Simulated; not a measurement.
# W: geometry relaxation (part 1 of 3)

System: W (slab, 7 atoms in the cell).
Method: DFT PBE, scalar-relativistic, plane waves, PAW, PAW set soft_1, spin-polarised.

The structure derives from an entry of the Crystallography Open Database. The input holds or restrains some coordinates. Forces given for the steps count only the free coordinates. Figures and captions count atoms from 1; the log counts them from 0 in places.

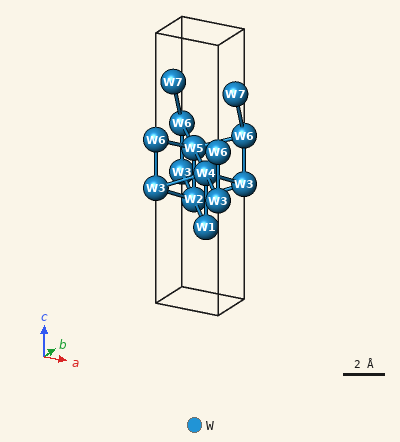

Figure 1. The starting structure (ball-and-stick view of the cell of the calculation, with the vacuum cut short, seen slightly off an axis; atoms are numbered from 1 in the order of the input). An atom can appear more than once, as a periodic image.

### The input
```yaml
crystal:
  lattice:
    - [4.5024305478, 0.0, 0.0]
    - [-2.2512152739, 3.8992192331, 0.0]
    - [0.0, 0.0, 19.7918296583]
  atoms:
    - { symbol: W, position: [0.6666666667, 0.3333333333, 0.2021035988] }
    - { symbol: W, position: [0.3333333333, 0.6666666667, 0.2485396687] }
    - { symbol: W, position: [0.0, 0.0, 0.2949757387] }
    - { symbol: W, position: [0.6666666667, 0.3333333333, 0.3403694711] }
    - { symbol: W, position: [0.3333333333, 0.6666666667, 0.3804092823] }
    - { symbol: W, position: [0.0, 0.0, 0.4189521536] }
    - { symbol: W, position: [0.0, 0.6666666667, 0.5392037948], spin: 4.0 }
basis:
  ecutwfc: 420
kpoints:
  mp_grid: { grid: [6, 6, 1] }
hamiltonian:
  xc: pbe
  pseudopotentials: { kind: paw, paw: { folder: soft_1 } }
scf:
  occupations: { method: gaussian, width: 0.1 }
output:
  forces: true
  eigenvalues: true
  populations: true
magnetization:
  spin_polarized: true
relax:
  adjacent_minimum: "off"
  f_tol: 0.025
  max_steps: 16
  constraints: [{ sites: [0, 1, 2, 3, 4, 5] }, { sites: [6], fix: xy }]
efield:
  axis: 3
  dipole_correction: true
  ramp_width: 0.04
```

Run as:
```bash
dft run input.yaml --threads 2 --pin off --max-ram 6144MiB --backend cpu --events-out ev --progress --plain --runs-dir out
```

### The program's output
```
Engine: dft, aarch64-unknown-linux-gnu
Pseudopotentials: kind: paw
Pseudopotential: W, paw, valence charge 14, recommended cutoff 420 eV (normal), [file]
Functional definition: PBE
  parameter kappa = 0.804
  parameter beta = 0.06672455060314922
  exchange = pbe_x(kappa = kappa, mu = beta*pi^2/3)
  correlation = pbe_c(beta = beta)
Crystal: 7 atoms, lattice volume = 347.465 Å³
Basis set: ecut = 420 eV, 6805 PW (Γ), exchange–correlation on 64×64×270 points (8 copies of the dense FFT grid, shifted against one another)
Bands: 62, of which v1, the nominal top of the filled ones, is band 49 counted from 1 (48 counted from 0)
Symmetry: 1 space group operations
k-points: 20 of 36 (time reversal used)
Non-local potential: W, projectors of the file, l = 0: 3, l = 1: 2, l = 2: 2, l = 3: 1
PAW form: soft (Blöchl's): semilocal exchange-correlation on the pseudo side does not see the compensation charge
PAW one-centre angular grid: W, 590 points (default); XC on 64 Gauss nodes
Initial density: superposition of atomic densities (neutral atoms: chi_scale 0, normalization atom)
Starting moments: Σ|m| = 4 μB on 1 of 7 sites
Initial wavefunctions: pseudopotential atomic-orbital guess
Functional: x = pbe(κ = 0.804, μ = 0.2195149727645171), c = pbe(β = 0.06672455060314922)
SCF iter   1: F=—  HF=-72692.865719 eV  |F-HF|=—  |Δ(HF+E_count)|=         —  Δρ=2.52e-2 (↑2.52e-2 ↓2.07e-2)  dr2=6.34e1  dr2_m=1.55e-1  M=3.437 μB ∫|m|=3.795 μB  β_m=1.00  ethr=3.10e-3  p=-0.000 e·Å  D=-3.17e-7 V/Å  ΔV_dip=0.00 eV  dr2_dipole=3.24e0  V_vac-E_F(+/−)=6.63/6.63 eV  ⟨swp⟩=9.3  Hψ=12057  notcnv=0
Mixer restart at iter 1: flushing history
efield: sawtooth ramp at fractional position 0.8507 (placed from the atoms, in the widest stretch of the axis that holds none; the zero of the levels goes with the place), width 0.0400; the density the first Hamiltonian is built on has a dipole p = -0.000 e·Å; the dipole correction subtracts the counter field D = -3.17e-7 V/Å, which shifts the + side's vacuum level by +0.00 eV against the − side's; the planar-averaged density in the ramp window peaks in size at 1.3e-6 e/Å³
preconditioner: auto → LDOS  [metal: Δε(μ)=0.006 eV  Ē_g=4.800 eV  σ=0.100 eV  W_gap=0.03  n_scr=66 (ndim 8)  ℏωp=12.9 eV  f_vac=0.496  D(μ)=9.17/eV (n_scr^D=66)]
spin=Collinear: LDOS preconditioning applied to the charge; magnetization (m = ρ↑ − ρ↓) channel mixes plain (no charge-response kernel on spin).
SCF iter   2: F=—  HF=-72689.251319 eV  |F-HF|=—  |Δ(HF+E_count)|=    3.61e0  Δρ=1.44e-2 (↑1.38e-2 ↓1.44e-2)  dr2=2.83e1  dr2_m=3.71e-3  M=3.565 μB ∫|m|=4.020 μB  β_m=0.46  ethr=3.10e-3  p=-0.060 e·Å  D=-3.11e-2 V/Å  ΔV_dip=0.61 eV  dr2_dipole=4.50e0  V_vac-E_F(+/−)=5.88/5.26 eV  ⟨swp⟩=3.0  Hψ=4227  notcnv=0  defer=205
density mixer auto → msr1: a metal under ldos (density of states about μ 1.77 of a free-electron gas's, 66 screened modes)
SCF iter   3: F=—  HF=-72687.415736 eV  |F-HF|=—  |Δ(HF+E_count)|=    1.84e0  Δρ=9.18e-3 (↑6.16e-3 ↓9.18e-3)  dr2=3.97e0  dr2_m=1.11e-1  M=3.744 μB ∫|m|=4.204 μB  β_m=0.61  ethr=3.10e-3  p=-0.076 e·Å  D=-3.93e-2 V/Å  ΔV_dip=0.78 eV  dr2_dipole=2.60e0  V_vac-E_F(+/−)=4.38/3.60 eV  ⟨swp⟩=4.6  Hψ=5357  notcnv=0  defer=207
SCF iter   4: F=—  HF=-72687.575983 eV  |F-HF|=—  |Δ(HF+E_count)|=   1.60e-1  Δρ=3.49e-3 (↑3.49e-3 ↓3.19e-3)  dr2=4.08e-1  dr2_m=1.73e-2  M=3.763 μB ∫|m|=4.260 μB  β_m=0.56  ethr=3.10e-3  p=0.008 e·Å  D=4.03e-3 V/Å  ΔV_dip=-0.08 eV  dr2_dipole=1.10e-1  V_vac-E_F(+/−)=3.96/4.04 eV  ⟨swp⟩=3.0  Hψ=3242  notcnv=0  defer=172
SCF iter   5: F=—  HF=-72687.574030 eV  |F-HF|=—  |Δ(HF+E_count)|=   1.95e-3  Δρ=2.43e-3 (↑2.43e-3 ↓1.57e-3)  dr2=9.87e-2  dr2_m=9.81e-3  M=3.809 μB ∫|m|=4.325 μB  β_m=0.78  ethr=4.17e-4  p=0.004 e·Å  D=2.08e-3 V/Å  ΔV_dip=-0.04 eV  dr2_dipole=4.48e-2  V_vac-E_F(+/−)=3.86/3.90 eV  ⟨swp⟩=2.0  Hψ=2773  notcnv=0  defer=174
SCF iter   6: F=—  HF=-72687.616652 eV  |F-HF|=—  |Δ(HF+E_count)|=         —  Δρ=1.44e-3 (↑1.44e-3 ↓1.07e-3)  dr2=5.12e-2  dr2_m=3.30e-3  M=3.981 μB ∫|m|=4.528 μB  β_m=0.78  ethr=1.01e-4  p=-0.010 e·Å  D=-5.09e-3 V/Å  ΔV_dip=0.10 eV  dr2_dipole=1.03e-2  V_vac-E_F(+/−)=3.79/3.69 eV  ⟨swp⟩=2.2  Hψ=3737  notcnv=0  defer=174
SCF iter   7: F=—  HF=-72687.617810 eV  |F-HF|=—  |Δ(HF+E_count)|=   1.16e-3  Δρ=4.73e-4 (↑4.73e-4 ↓3.39e-4)  dr2=8.51e-3  dr2_m=2.18e-4  M=3.980 μB ∫|m|=4.544 μB  β_m=0.71  ethr=5.23e-5  p=-0.005 e·Å  D=-2.42e-3 V/Å  ΔV_dip=0.05 eV  dr2_dipole=4.67e-3  V_vac-E_F(+/−)=3.81/3.76 eV  ⟨swp⟩=2.0  Hψ=2967  notcnv=0  defer=174
SCF iter   8: F=—  HF=-72687.617726 eV  |F-HF|=—  |Δ(HF+E_count)|=   8.41e-5  Δρ=2.02e-4 (↑2.02e-4 ↓1.97e-4)  dr2=5.01e-4  dr2_m=9.39e-5  M=3.997 μB ∫|m|=4.563 μB  β_m=0.74  ethr=8.69e-6  p=-0.001 e·Å  D=-5.99e-4 V/Å  ΔV_dip=0.01 eV  dr2_dipole=4.89e-5  V_vac-E_F(+/−)=3.79/3.78 eV  ⟨swp⟩=2.0  Hψ=3080  notcnv=0  defer=174
SCF iter   9: F=—  HF=-72687.617909 eV  |F-HF|=—  |Δ(HF+E_count)|=   1.83e-4  Δρ=8.87e-5 (↑8.87e-5 ↓7.93e-5)  dr2=4.61e-5  dr2_m=1.66e-5  M=4.003 μB ∫|m|=4.577 μB  β_m=0.76  ethr=5.11e-7  p=-0.001 e·Å  D=-4.97e-4 V/Å  ΔV_dip=0.01 eV  dr2_dipole=2.22e-6  V_vac-E_F(+/−)=3.78/3.77 eV  ⟨swp⟩=2.9  Hψ=4218  notcnv=0  defer=174
SCF iter  10: F=—  HF=-72687.617955 eV  |F-HF|=—  |Δ(HF+E_count)|=   4.52e-5  Δρ=3.34e-5 (↑3.34e-5 ↓3.12e-5)  dr2=2.21e-5  dr2_m=1.78e-6  M=4.008 μB ∫|m|=4.586 μB  β_m=0.75  ethr=4.71e-8  p=-0.001 e·Å  D=-4.17e-4 V/Å  ΔV_dip=0.01 eV  dr2_dipole=1.35e-6  V_vac-E_F(+/−)=3.77/3.77 eV  ⟨swp⟩=2.8  Hψ=4575  notcnv=0  defer=174
SCF iter  11: F=-72687.617955 eV  HF=-72687.617958 eV  |F-HF|=3.53e-6  |Δ(HF+E_count)|=   3.52e-6  Δρ=1.59e-5 (↑1.59e-5 ↓1.10e-5)  dr2=4.66e-6  dr2_m=3.88e-7  M=4.008 μB ∫|m|=4.587 μB  ethr=1.59e-8  p=-0.001 e·Å  D=-4.05e-4 V/Å  ΔV_dip=0.01 eV  dr2_dipole=6.75e-7  V_vac-E_F(+/−)=3.78/3.77 eV  ⟨swp⟩=14.8  Hψ=13227  notcnv=0
SCF 1 converged in 11 iterations: F = -72687.617955 eV  dr2 = 4.66e-6
  greatest PAW one-centre occupation: 0.999 electrons in one spin orbital (limit 2), on the W atom at site 1 (counted from 0), in its partial waves of l = 0
relax step   1: F+E_penalty+E_count = -72687.61795451 eV  Δ(F+E_penalty+E_count) = +0.000e0 eV  max|allowed force component| = 2.075e0 eV/Å  Δτ_max = 0.0000 Å  (11 SCF iters, dr2 threshold 1.56e-5 eV, accepted)
Initial density: handed on by an earlier stage of this run
Starting moments: Σ|m| = 4 μB on 1 of 7 sites; this step starts from the density that it was given
Initial wavefunctions: those handed on with the density
iter 1 solved again at ethr=7.23e-4 eV; its pass at ethr=3.10e-3 eV (dr2=7.09e-1 eV) is discarded
SCF iter   1: F=—  HF=-72687.918399 eV  |F-HF|=—  |Δ(HF+E_count)|=         —  Δρ=1.33e-2 (↑1.33e-2 ↓1.16e-2)  dr2=7.56e-1  dr2_m=4.39e-1  M=3.020 μB ∫|m|=3.910 μB  β_m=1.00  ethr=7.23e-4  p=-0.001 e·Å  D=-4.05e-4 V/Å  ΔV_dip=0.01 eV  dr2_dipole=1.86e-2  V_vac-E_F(+/−)=3.81/3.80 eV  ⟨swp⟩=1.2  Hψ=7690  notcnv=0  defer=188
efield: sawtooth ramp at fractional position 0.8507 (handed on by an earlier solve), width 0.0400; the density the first Hamiltonian is built on has a dipole p = -0.001 e·Å; the dipole correction subtracts the counter field D = -4.05e-4 V/Å, which shifts the + side's vacuum level by +0.01 eV against the − side's; the planar-averaged density in the ramp window peaks in size at 7.9e-6 e/Å³
preconditioner: auto → LDOS  [metal: Δε(μ)=0.005 eV  Ē_g=4.195 eV  σ=0.100 eV  W_gap=0.03  n_scr=66 (ndim 8)  ℏωp=12.9 eV  f_vac=0.513  D(μ)=9.66/eV (n_scr^D=68)]
spin=Collinear: LDOS preconditioning applied to the charge; magnetization (m = ρ↑ − ρ↓) channel mixes plain (no charge-response kernel on spin).
SCF iter   2: F=—  HF=-72688.167978 eV  |F-HF|=—  |Δ(HF+E_count)|=   2.50e-1  Δρ=4.81e-3 (↑4.81e-3 ↓3.29e-3)  dr2=4.17e-1  dr2_m=2.08e-2  M=2.612 μB ∫|m|=3.580 μB  β_m=0.34  ethr=7.23e-4  p=0.003 e·Å  D=1.73e-3 V/Å  ΔV_dip=-0.03 eV  dr2_dipole=1.51e-2  V_vac-E_F(+/−)=3.75/3.79 eV  ⟨swp⟩=2.8  Hψ=4238  notcnv=0  defer=189
density mixer auto → msr1: a metal under ldos (density of states about μ 1.93 of a free-electron gas's, 66 screened modes)
SCF iter   3: F=—  HF=-72688.067130 eV  |F-HF|=—  |Δ(HF+E_count)|=   1.01e-1  Δρ=2.79e-3 (↑2.51e-3 ↓2.79e-3)  dr2=9.24e-2  dr2_m=1.37e-2  M=2.583 μB ∫|m|=3.546 μB  β_m=0.53  ethr=4.26e-4  p=0.005 e·Å  D=2.44e-3 V/Å  ΔV_dip=-0.05 eV  dr2_dipole=8.82e-3  V_vac-E_F(+/−)=3.72/3.77 eV  ⟨swp⟩=1.7  Hψ=2821  notcnv=0  defer=188
SCF iter   4: F=—  HF=-72688.051294 eV  |F-HF|=—  |Δ(HF+E_count)|=   1.58e-2  Δρ=9.86e-4 (↑9.86e-4 ↓8.97e-4)  dr2=4.34e-3  dr2_m=2.42e-3  M=2.823 μB ∫|m|=3.743 μB  β_m=0.77  ethr=9.43e-5  p=0.002 e·Å  D=8.81e-4 V/Å  ΔV_dip=-0.02 eV  dr2_dipole=2.34e-3  V_vac-E_F(+/−)=3.74/3.75 eV  ⟨swp⟩=2.0  Hψ=2879  notcnv=0  defer=188
SCF iter   5: F=—  HF=-72688.054660 eV  |F-HF|=—  |Δ(HF+E_count)|=   3.37e-3  Δρ=3.15e-4 (↑2.91e-4 ↓3.15e-4)  dr2=9.73e-4  dr2_m=2.13e-4  M=2.897 μB ∫|m|=3.820 μB  β_m=0.75  ethr=4.42e-6  p=-0.002 e·Å  D=-1.11e-3 V/Å  ΔV_dip=0.02 eV  dr2_dipole=2.73e-4  V_vac-E_F(+/−)=3.77/3.75 eV  ⟨swp⟩=2.6  Hψ=4071  notcnv=0  defer=189
SCF iter   6: F=—  HF=-72688.054721 eV  |F-HF|=—  |Δ(HF+E_count)|=   6.04e-5  Δρ=1.14e-4 (↑1.14e-4 ↓1.14e-4)  dr2=1.08e-4  dr2_m=3.27e-5  M=2.908 μB ∫|m|=3.837 μB  β_m=0.83  ethr=9.93e-7  p=-0.002 e·Å  D=-8.99e-4 V/Å  ΔV_dip=0.02 eV  dr2_dipole=2.85e-5  V_vac-E_F(+/−)=3.77/3.75 eV  ⟨swp⟩=2.3  Hψ=4041  notcnv=0  defer=191
SCF iter   7: F=—  HF=-72688.054774 eV  |F-HF|=—  |Δ(HF+E_count)|=   5.35e-5  Δρ=7.47e-5 (↑6.23e-5 ↓7.47e-5)  dr2=1.04e-4  dr2_m=9.61e-6  M=2.914 μB ∫|m|=3.845 μB  β_m=0.78  ethr=1.11e-7  p=-0.001 e·Å  D=-7.63e-4 V/Å  ΔV_dip=0.02 eV  dr2_dipole=3.97e-5  V_vac-E_F(+/−)=3.77/3.75 eV  ⟨swp⟩=3.0  Hψ=4495  notcnv=0  defer=191
SCF iter   8: F=-72688.054784 eV  HF=-72688.054790 eV  |F-HF|=5.98e-6  |Δ(HF+E_count)|=   1.60e-5  Δρ=3.98e-5 (↑3.98e-5 ↓2.17e-5)  dr2=9.12e-6  dr2_m=2.37e-6  M=2.920 μB ∫|m|=3.856 μB  ethr=1.02e-7  p=-0.001 e·Å  D=-6.42e-4 V/Å  ΔV_dip=0.01 eV  dr2_dipole=1.19e-6  V_vac-E_F(+/−)=3.77/3.76 eV  ⟨swp⟩=12.2  Hψ=11817  notcnv=0
SCF 2 converged in 8 iterations: F = -72688.054784 eV  dr2 = 9.12e-6
[... from here on the iterations of each SCF are left out, up to the last one ...]
relax step   2: F+E_penalty+E_count = -72688.05478402 eV  Δ(F+E_penalty+E_count) = -4.368e-1 eV  max|allowed force component| = 2.520e0 eV/Å  Δτ_max = 0.1950 Å  (8 SCF iters, dr2 threshold 1.00e-4 eV, accepted)
efield: sawtooth ramp at fractional position 0.8507 (handed on by an earlier solve), width 0.0400; the density the first Hamiltonian is built on has a dipole p = -0.001 e·Å; the dipole correction subtracts the counter field D = -6.42e-4 V/Å, which shifts the + side's vacuum level by +0.01 eV against the − side's; the planar-averaged density in the ramp window peaks in size at 7.9e-6 e/Å³
preconditioner: auto → LDOS  [metal: Δε(μ)=0.025 eV  Ē_g=4.218 eV  σ=0.100 eV  W_gap=0.14  n_scr=66 (ndim 8)  ℏωp=12.9 eV  f_vac=0.522  D(μ)=7.48/eV (n_scr^D=54)]
spin=Collinear: LDOS preconditioning applied to the charge; magnetization (m = ρ↑ − ρ↓) channel mixes plain (no charge-response kernel on spin).
density mixer auto → msr1: a metal under ldos (density of states about μ 1.90 of a free-electron gas's, 66 screened modes)
SCF 3 converged in 8 iterations: F = -72688.564882 eV  dr2 = 2.34e-6
relax step   3: F+E_penalty+E_count = -72688.56488183 eV  Δ(F+E_penalty+E_count) = -5.101e-1 eV  max|allowed force component| = 2.550e0 eV/Å  Δτ_max = 0.1950 Å  (8 SCF iters, dr2 threshold 1.00e-4 eV, accepted)
efield: sawtooth ramp at fractional position 0.8507 (handed on by an earlier solve), width 0.0400; the density the first Hamiltonian is built on has a dipole p = 0.005 e·Å; the dipole correction subtracts the counter field D = 2.74e-3 V/Å, which shifts the + side's vacuum level by -0.05 eV against the − side's; the planar-averaged density in the ramp window peaks in size at 7.7e-6 e/Å³
preconditioner: auto → LDOS  [metal: Δε(μ)=0.010 eV  Ē_g=4.278 eV  σ=0.100 eV  W_gap=0.06  n_scr=66 (ndim 8)  ℏωp=12.9 eV  f_vac=0.531  D(μ)=7.97/eV (n_scr^D=54)]
spin=Collinear: LDOS preconditioning applied to the charge; magnetization (m = ρ↑ − ρ↓) channel mixes plain (no charge-response kernel on spin).
density mixer auto → msr1: a metal under ldos (density of states about μ 1.84 of a free-electron gas's, 66 screened modes)
SCF 4 converged in 9 iterations: F = -72689.004494 eV  dr2 = 5.28e-6
relax step   4: F+E_penalty+E_count = -72689.00449430 eV  Δ(F+E_penalty+E_count) = -4.396e-1 eV  max|allowed force component| = 1.845e0 eV/Å  Δτ_max = 0.1950 Å  (9 SCF iters, dr2 threshold 1.00e-4 eV, accepted)
efield: sawtooth ramp at fractional position 0.8507 (handed on by an earlier solve), width 0.0400; the density the first Hamiltonian is built on has a dipole p = 0.009 e·Å; the dipole correction subtracts the counter field D = 4.43e-3 V/Å, which shifts the + side's vacuum level by -0.09 eV against the − side's; the planar-averaged density in the ramp window peaks in size at 7.8e-6 e/Å³
preconditioner: auto → LDOS  [metal: Δε(μ)=0.042 eV  Ē_g=4.384 eV  σ=0.100 eV  W_gap=0.23  n_scr=66 (ndim 8)  ℏωp=12.9 eV  f_vac=0.540  D(μ)=6.64/eV (n_scr^D=40)]
spin=Collinear: LDOS preconditioning applied to the charge; magnetization (m = ρ↑ − ρ↓) channel mixes plain (no charge-response kernel on spin).
density mixer auto → msr1: a metal under ldos (density of states about μ 1.74 of a free-electron gas's, 66 screened modes)
SCF 5 converged in 13 iterations: F = -72689.183448 eV  dr2 = 1.43e-7
relax step   5: F+E_penalty+E_count = -72689.18344781 eV  Δ(F+E_penalty+E_count) = -1.790e-1 eV  max|allowed force component| = 2.085e-1 eV/Å  Δτ_max = 0.1950 Å  (13 SCF iters, dr2 threshold 1.00e-4 eV, accepted)
efield: sawtooth ramp at fractional position 0.8507 (handed on by an earlier solve), width 0.0400; the density the first Hamiltonian is built on has a dipole p = 0.016 e·Å; the dipole correction subtracts the counter field D = 8.41e-3 V/Å, which shifts the + side's vacuum level by -0.17 eV against the − side's; the planar-averaged density in the ramp window peaks in size at 7.6e-6 e/Å³
preconditioner: auto → LDOS  [metal: Δε(μ)=0.030 eV  Ē_g=4.321 eV  σ=0.100 eV  W_gap=0.17  n_scr=52 (ndim 8)  ℏωp=12.9 eV  f_vac=0.538  D(μ)=6.81/eV (n_scr^D=52)]
spin=Collinear: LDOS preconditioning applied to the charge; magnetization (m = ρ↑ − ρ↓) channel mixes plain (no charge-response kernel on spin).
density mixer auto → msr1: a metal under ldos (density of states about μ 1.79 of a free-electron gas's, 66 screened modes)
SCF 6 converged in 11 iterations: F = -72689.184838 eV  dr2 = 8.31e-9
relax step   6: F+E_penalty+E_count = -72689.18483765 eV  Δ(F+E_penalty+E_count) = -1.390e-3 eV  max|allowed force component| = 6.336e-2 eV/Å  Δτ_max = 0.0201 Å  (11 SCF iters, dr2 threshold 2.72e-6 eV, accepted)
```

Cost: the PBE relaxation behind this (7 atoms in its input) took 9.6 min of wall time on 2 threads of Arm Neoverse V1, with a peak memory of 0.96 GiB. The host was shared, and the program was a development build.
